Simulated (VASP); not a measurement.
**Li2ZnCl4 (Fd-3m): formation energy of the defect Li_Zn**

Aim: the formation energy and local structure of the defect Li_Zn in Li2ZnCl4 (Fd-3m). The start is a computed cell from the Materials Project.

Main program and level: VASP 6.6.1; PBEsol; plane waves and PAW (Li, Zn, Cl), in the first sound run; inputs show where later runs differ.

### Step 1. The host crystal

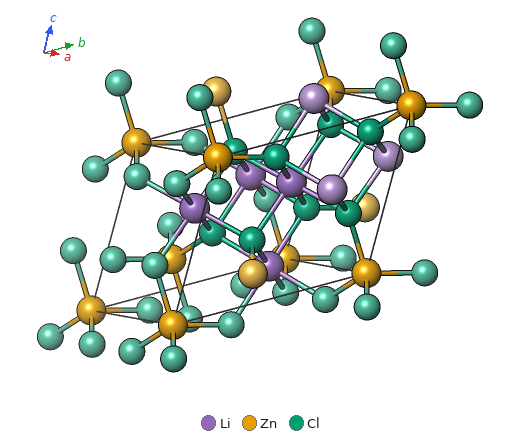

The cell as given, slightly off an axis (lithium purple, zinc orange, chlorine teal). Some periodic images of atoms are drawn too.

### Step 2. The host at zero pressure

The later steps need the crystal at this functional's own lattice; a raised cutoff keeps the stress reliable while the cell changes.

INCAR reads:

```
SYSTEM = Li2ZnCl4
PREC = Accurate
ENCUT = 360
EDIFF = 1E-06
NELM = 120
ISMEAR = 0
SIGMA = 0.05
LREAL = Auto
ALGO = Normal
GGA = PS
NBANDS = 56
LORBIT = 11
LWAVE = .FALSE.
LCHARG = .FALSE.
KPAR = 2
NCORE = 2
IBRION = 2
NSW = 40
ISIF = 3
EDIFFG = -0.02
POTIM = 0.4
```

POSCAR reads:

```
Li2ZnCl4
1.0
    0.0000000000      5.1424602000      5.1424602000
    5.1424602000      0.0000000000      5.1424602000
    5.1424602000      5.1424602000      0.0000000000
Li Zn Cl
4 2 8
Direct
    0.6250000000      0.6250000000      0.1250000000
    0.6250000000      0.1250000000      0.6250000000
    0.6250000000      0.6250000000      0.6250000000
    0.1250000000      0.6250000000      0.6250000000
    0.0000000000      0.0000000000      0.0000000000
    0.2500000000      0.2500000000      0.2500000000
    0.8651734600      0.3782755100      0.3782755100
    0.8717244900      0.8717244900      0.8717244900
    0.3782755100      0.3782755100      0.3782755100
    0.3848265400      0.8717244900      0.8717244900
    0.8717244900      0.3848265400      0.8717244900
    0.8717244900      0.8717244900      0.3848265400
    0.3782755100      0.8651734600      0.3782755100
    0.3782755100      0.3782755100      0.8651734600
```

KPOINTS reads:

```
Automatic mesh
0
Gamma
3 3 3
0 0 0
```

Potentials, in the order of the species: Li, Zn and Cl (PBE family, release 64).

On the command line:

```bash
> mpirun -np 4 vasp_std
```

Output:

```text
[banner, memory and clock lines left out]
running    4 mpi-ranks, on    1 nodes
 distrk:  each k-point on    2 cores,    2 groups
 distr:  one band on    2 cores,    1 groups

 POSCAR found type information on POSCAR LiZnCl
 POSCAR found :  3 types and      14 ions
|                                                                             |
|               ----> ADVICE to this user running VASP <----                  |
|                                                                             |
|     You enforced a specific xc type in the INCAR file but a different       |
|     [... a line on the potential file left out ...]
|     I HOPE YOU KNOW WHAT YOU ARE DOING!                                     |
|                                                                             |

 LDA part: xc-table for (Slater+PW92), standard interpolation
 POSCAR, INCAR and KPOINTS ok, starting setup
 FFT: planning ... GRIDC
 FFT: planning ... GRID_SOFT
 FFT: planning ... GRID
 WAVECAR not read
 entering main loop
       N       E                     dE             d eps       ncg     rms          rms(c)
DAV:   1     0.589497853878E+03    0.58950E+03   -0.29591E+04   448   0.110E+03
DAV:   2     0.269714149933E+02   -0.56253E+03   -0.53704E+03   512   0.277E+02
DAV:   3    -0.484527057743E+02   -0.75424E+02   -0.74949E+02   496   0.115E+02
DAV:   4    -0.506065272611E+02   -0.21538E+01   -0.21464E+01   560   0.234E+01
DAV:   5    -0.506550547850E+02   -0.48528E-01   -0.48496E-01   544   0.350E+00    0.987E+00
DAV:   6    -0.483932659587E+02    0.22618E+01   -0.35776E+00   704   0.632E+01    0.817E+00
DAV:   7    -0.483703190097E+02    0.22947E-01   -0.46797E+00   528   0.859E+00    0.494E+00
DAV:   8    -0.483462297116E+02    0.24089E-01   -0.42412E-01   584   0.569E+00    0.195E+00
DAV:   9    -0.483437298133E+02    0.24999E-02   -0.56086E-02   656   0.335E+00    0.392E-01
DAV:  10    -0.483460996404E+02   -0.23698E-02   -0.14437E-02   544   0.729E-01    0.136E-01
DAV:  11    -0.483466261997E+02   -0.52656E-03   -0.12287E-03   512   0.151E-01    0.782E-02
DAV:  12    -0.483468867317E+02   -0.26053E-03   -0.34534E-04   568   0.151E-01    0.361E-02
DAV:  13    -0.483468771782E+02    0.95535E-05   -0.17571E-04   632   0.144E-01    0.144E-02
DAV:  14    -0.483468784510E+02   -0.12728E-05   -0.26425E-05   576   0.410E-02    0.552E-03
DAV:  15    -0.483468796276E+02   -0.11766E-05   -0.49475E-06   496   0.101E-02    0.225E-03
DAV:  16    -0.483468796718E+02   -0.44191E-07   -0.14686E-07   304   0.251E-03
   1 F= -.48346880E+02 E0= -.48346880E+02  d E =-.483469E+02
 curvature:   0.00 expect dE= 0.000E+00 dE for cont linesearch  0.000E+00
 trial: gam= 0.00000 g(F)=  0.308E-03 g(S)=  0.752E-02 ort = 0.000E+00 (trialstep = 0.100E+01)
 search vector abs. value=  0.782E-02
 bond charge predicted
       N       E                     dE             d eps       ncg     rms          rms(c)
DAV:   1    -0.483931988442E+02   -0.46319E-01   -0.69309E-01   592   0.690E+00    0.137E+00
DAV:   2    -0.483572140227E+02    0.35985E-01   -0.12222E-01   584   0.445E+00    0.520E-01
DAV:   3    -0.483527886138E+02    0.44254E-02   -0.18218E-02   480   0.485E-01    0.262E-01
DAV:   4    -0.483523653801E+02    0.42323E-03   -0.78060E-04   592   0.334E-01    0.162E-01
DAV:   5    -0.483521862562E+02    0.17912E-03   -0.15132E-04   624   0.122E-01    0.370E-02
DAV:   6    -0.483521893924E+02   -0.31362E-05   -0.72259E-05   608   0.406E-02    0.184E-02
DAV:   7    -0.483521889362E+02    0.45617E-06   -0.16017E-06   400   0.184E-02
   2 F= -.48352189E+02 E0= -.48352189E+02  d E =-.530926E-02
[...]
3 F= -.48352924E+02 E0= -.48352924E+02  d E =-.604405E-02
[...]
4 F= -.48352946E+02 E0= -.48352946E+02  d E =-.606607E-02
[...]
5 F= -.48352937E+02 E0= -.48352937E+02  d E =-.605708E-02
[...]
6 F= -.48353327E+02 E0= -.48353327E+02  d E =-.389954E-03
 trial-energy change:   -0.000390  1 .order   -0.000364   -0.000447   -0.000281
 step:   1.8531(harm=  3.0087)  dis= 0.00143  next Energy=   -48.353426 (dE=-0.490E-03)
 bond charge predicted
       N       E                     dE             d eps       ncg     rms          rms(c)
DAV:   1    -0.483536773641E+02   -0.35104E-03   -0.18271E-02   528   0.671E-01    0.122E-01
DAV:   2    -0.483535122593E+02    0.16510E-03   -0.15481E-03   624   0.375E-01    0.370E-02
DAV:   3    -0.483534929681E+02    0.19291E-04   -0.16292E-04   544   0.471E-02    0.202E-02
DAV:   4    -0.483534903337E+02    0.26344E-05   -0.18242E-05   608   0.258E-02    0.106E-02
DAV:   5    -0.483534908097E+02   -0.47603E-06   -0.13538E-06   304   0.210E-02
   7 F= -.48353491E+02 E0= -.48353491E+02  d E =-.554060E-03
 curvature:  -1.08 expect dE=-0.110E-03 dE for cont linesearch -0.592E-04
 trial: gam=-0.23726 g(F)=  0.928E-04 g(S)=  0.874E-05 ort = 0.158E-03 (trialstep = 0.127E+01)
 search vector abs. value=  0.521E-04
 reached required accuracy - stopping structural energy minimisation
```

Elapsed: 68 s, on 4 MPI ranks of Intel Xeon 6975P-C (Granite Rapids), shared host; peak memory 0.93 GiB.

The logs omit lines about the potential files and the build; timing stands in the text.

Parts of OUTCAR (step 2):

```text
ion  position               nearest neighbor table
   1  0.625  0.625  0.125-   7 2.54  10 2.54  11 2.54  13 2.54   9 2.54   8 2.54
   2  0.625  0.125  0.625-   7 2.54  10 2.54  12 2.54  14 2.54   9 2.54   8 2.54
   3  0.625  0.625  0.625-   7 2.54  10 2.54  11 2.54  12 2.54  13 2.54  14 2.54
   4  0.125  0.625  0.625-  11 2.54  12 2.54  13 2.54  14 2.54   8 2.54   9 2.54
   5  0.000  0.000  0.000-   8 2.29  10 2.29  11 2.29  12 2.29
   6  0.250  0.250  0.250-   9 2.29   7 2.29  13 2.29  14 2.29
   7  0.865  0.378  0.378-   6 2.29   2 2.54   1 2.54   3 2.54
   8  0.872  0.872  0.872-   5 2.29   2 2.54   4 2.54   1 2.54
   9  0.378  0.378  0.378-   6 2.29   2 2.54   4 2.54   1 2.54
  10  0.385  0.872  0.872-   5 2.29   2 2.54   1 2.54   3 2.54
  11  0.872  0.385  0.872-   5 2.29   4 2.54   1 2.54   3 2.54
  12  0.872  0.872  0.385-   5 2.29   4 2.54   2 2.54   3 2.54
  13  0.378  0.865  0.378-   6 2.29   4 2.54   1 2.54   3 2.54
  14  0.378  0.378  0.865-   6 2.29   4 2.54   2 2.54   3 2.54

  LATTYP: Found a face centered cubic cell.
 ALAT       =    10.2849204000

 Subroutine GETGRP returns: Found 48 space group operations
 (whereof 24 operations were pure point group operations)

The static configuration has the point symmetry T_d .
 The point group associated with its full space group is O_h .

 Found      4 irreducible k-points:

   k-points           NKPTS =      4   k-points in BZ     NKDIM =      4   number of bands    NBANDS=     56

   dimension x,y,z NGX =    48 NGY =   48 NGZ =   48
   dimension x,y,z NGXF=    96 NGYF=   96 NGZF=   96

   ENCUT  =  360.0 eV  26.46 Ry    5.14 a.u.  11.25 11.25 11.25*2*pi/ulx,y,z

   NELECT =      84.0000    total number of electrons

 k-points in reciprocal lattice and weights: Automatic mesh
   0.00000000  0.00000000  0.00000000       0.037
   0.33333333  0.00000000  0.00000000       0.296
   0.33333333  0.33333333  0.00000000       0.222
  -0.33333333  0.33333333  0.00000000       0.444

 average (electrostatic) potential at core
       1 -27.2514       2 -27.2514       3 -27.2514       4 -27.2514       5 -36.7617
       6 -36.7617       7 -93.4667       8 -93.4667       9 -93.4667      10 -93.4667
      11 -93.4667      12 -93.4667      13 -93.4667      14 -93.4667

 E-fermi :   0.4075

 k-point     1 :       0.0000    0.0000    0.0000
  band No.  band energies     occupation
    ...
     38      -0.0293      2.00000
     39      -0.0293      2.00000
     40       0.1906      2.00000
     41       0.1906      2.00000
     42       0.1906      2.00000
     43       4.3922      0.00000
     44       4.5168      0.00000
     45       6.8106      0.00000
     46       6.8106      0.00000
     47       6.8106      0.00000
    ...

 k-point     2 :       0.3333    0.0000    0.0000
  band No.  band energies     occupation
    ...
     38      -0.2678      2.00000
     39      -0.0781      2.00000
     40      -0.0781      2.00000
     41       0.1147      2.00000
     42       0.1147      2.00000
     43       5.1516      0.00000
     44       5.2833      0.00000
     45       7.1836      0.00000
     46       7.1836      0.00000
     47       7.2806      0.00000
    ...

 k-point     3 :       0.3333    0.3333    0.0000
  band No.  band energies     occupation
    ...
     38      -0.3283      2.00000
     39      -0.1249      2.00000
     40      -0.1249      2.00000
     41      -0.0663      2.00000
     42      -0.0307      2.00000
     43       5.5805      0.00000
     44       5.6906      0.00000
     45       7.2001      0.00000
     46       7.6332      0.00000
     47       7.6333      0.00000
    ...

  Total        0.0325131      0.0325131      0.0325131      0.0000000      0.0000000      0.0000000
  in kB        0.1942513      0.1942513      0.1942513      0.0000000      0.0000000      0.0000000
  external PRESSURE =       0.1942513 kB  Pullay stress =       0.0000000 kB

  energy-cutoff  :      360.00
  volume of cell :      268.17
      direct lattice vectors                 reciprocal lattice vectors
     0.000000000  5.118290285  5.118290285    -0.097688871  0.097688871  0.097688871
     5.118290285  0.000000000  5.118290285     0.097688871 -0.097688871  0.097688871
     5.118290285  5.118290285  0.000000000     0.097688871  0.097688871 -0.097688871

 POSITION                                       TOTAL-FORCE (eV/Angst)
 -----------------------------------------------------------------------------------
      3.83872      3.83872      6.39786        -0.000000     -0.000000      0.000000
      3.83872      6.39786      3.83872         0.000000      0.000000      0.000000
      6.39786      6.39786      6.39786         0.000000     -0.000000      0.000000
      6.39786      3.83872      3.83872        -0.000000     -0.000000      0.000000
      0.00000      0.00000      0.00000        -0.000000     -0.000000      0.000000
      2.55915      2.55915      2.55915         0.000000      0.000000      0.000000
      3.87256      6.36402      6.36402         0.010012     -0.010012     -0.010012
      8.92316      8.92316      8.92316        -0.010012     -0.010012     -0.010012
      3.87256      3.87256      3.87256         0.010012      0.010012      0.010012
      8.92316      6.43171      6.43171        -0.010012      0.010012      0.010012
      6.43171      8.92316      6.43171         0.010012     -0.010012      0.010012
      6.43171      6.43171      8.92316         0.010012      0.010012     -0.010012
      6.36402      3.87256      6.36402        -0.010012      0.010012     -0.010012
      6.36402      6.36402      3.87256        -0.010012     -0.010012      0.010012
 -----------------------------------------------------------------------------------
    total drift:                                0.000000     -0.000000     -0.000000

  FREE ENERGIE OF THE ION-ELECTRON SYSTEM (eV)
  ---------------------------------------------------
  free  energy   TOTEN  =       -48.3534908097 eV

  energy  without entropy=      -48.3534908097  energy(sigma->0) =      -48.35349081

 reached required accuracy - stopping structural energy minimisation

 total charge
# of ion       s       p       d       tot
------------------------------------------
    1        0.065   0.124   0.000   0.189
    2        0.065   0.124   0.000   0.189
    3        0.065   0.124   0.000   0.189
    4        0.065   0.124   0.000   0.189
    5        0.466   0.439   9.841  10.746
    6        0.466   0.439   9.841  10.746
    7        1.580   3.541   0.000   5.121
    8        1.580   3.541   0.000   5.121
    9        1.580   3.541   0.000   5.121
   10        1.580   3.541   0.000   5.121
   11        1.580   3.541   0.000   5.121
   12        1.580   3.541   0.000   5.121
   13        1.580   3.541   0.000   5.121
   14        1.580   3.541   0.000   5.121
--------------------------------------------------
tot         13.835  29.701  19.682  63.219

[... 1 further part left out ...]
```

CONTCAR:

```
Li2ZnCl4
   1.00000000000000
     0.0000000000000000    5.1182902853626979    5.1182902853626979
     5.1182902853626979    0.0000000000000000    5.1182902853626979
     5.1182902853626979    5.1182902853626979    0.0000000000000000
  Li              Zn              Cl
     4     2     8
Direct
     0.6250000000000000    0.6250000000000000    0.1250000000000000
     0.6250000000000000    0.1250000000000000    0.6250000000000000
     0.6250000000000000    0.6250000000000000    0.6250000000000000
     0.1250000000000000    0.6250000000000000    0.6250000000000000
     0.0000000000000000    0.0000000000000000    0.0000000000000000
     0.2500000000000000    0.2500000000000000    0.2500000000000000
     0.8650806190907150    0.3783064569697637    0.3783064569697637
     0.8716935430302363    0.8716935430302363    0.8716935430302363
     0.3783064569697637    0.3783064569697637    0.3783064569697637
     0.3849193809092850    0.8716935430302363    0.8716935430302363
     0.8716935430302363    0.3849193809092850    0.8716935430302363
     0.8716935430302363    0.8716935430302363    0.3849193809092850
     0.3783064569697637    0.8650806190907150    0.3783064569697637
     0.3783064569697637    0.3783064569697637    0.8650806190907150
```

The gap is read on the k-mesh alone, so it is an upper bound where the band edges lie off the mesh. The PAW data sets were made with PBE, which is usual practice but a small mismatch for other functionals. The run keeps the 48 symmetry operations of its start, so it cannot find a distortion of lower symmetry.

Relaxation path:

```csv
step,energy less that of the first step (eV),largest force (eV/Å),pressure (GPa),volume (Å³)
1,0.0000,0.0316,-0.56,271.98
2,-0.0053,0.0128,-0.21,269.84
3,-0.0060,0.0326,-0.06,268.89
4,-0.0061,0.0361,-0.04,268.70
5,-0.0061,0.0386,0.01,268.59
6,-0.0064,0.0254,0.01,268.33
7,-0.0066,0.0173,0.02,268.17
```

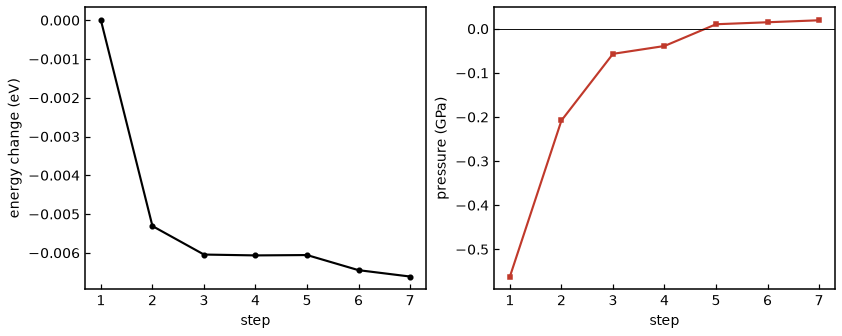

Energy and pressure along the relaxation.

```csv
"conventional cell, symmetrised",before,after,change
a (Å),10.285,10.237,-0.5 %
b (Å),10.285,10.237,-0.5 %
c (Å),10.285,10.237,-0.5 %
volume (Å³/atom),19.43,19.15,-1.4 %
```

The relaxed structure:

```xyz
14
Lattice="0.0000 5.1183 5.1183 5.1183 0.0000 5.1183 5.1183 5.1183 0.0000" Properties=species:S:1:pos:R:3 pbc="T T T"
Li    3.8387    3.8387    6.3979
Li    3.8387    6.3979    3.8387
Li    6.3979    6.3979    6.3979
Li    6.3979    3.8387    3.8387
Zn    0.0000    0.0000    0.0000
Zn    2.5591    2.5591    2.5591
Cl    3.8726    6.3640    6.3640
Cl    8.9232    8.9232    8.9232
Cl    3.8726    3.8726    3.8726
Cl    8.9232    6.4317    6.4317
Cl    6.4317    8.9232    6.4317
Cl    6.4317    6.4317    8.9232
Cl    6.3640    3.8726    6.3640
Cl    6.3640    6.3640    3.8726
```

A gap read on the k-mesh alone can miss the band edges.

Numbers from this step:

* electronic cycles: 50
* electrons: 84
* free energy (TOTEN): -48.35 eV
* Fermi energy: 0.4075 eV
* metallic: no
* gap on the k-mesh: 4.202 eV
* least direct gap on the k-mesh: 4.202 eV

The run ended after 7 ionic steps, 0.007 eV below its first step, once forces and stress met EDIFFG = -0.02.

(Continued in part 2 of 6.)

[Lines on the potential files, build, host, timing and source positions are cut from VASP's logs without a mark.]

[Logs are printed without paths, hosts, clocks, repeated set-up lines and the standing remarks that a program may print on its own settings, such as how far it seeks lower states.]

[Hosts, paths, dates, database ids (printed as entryN), source tags and the programs' standing remarks are cut or masked in the printed files.]

[Runs that stopped without an error message from VASP are left out.]

[In band tables of VASP the shares of atoms and orbitals are scaled to a sum of 1 inside the atoms' spheres.]
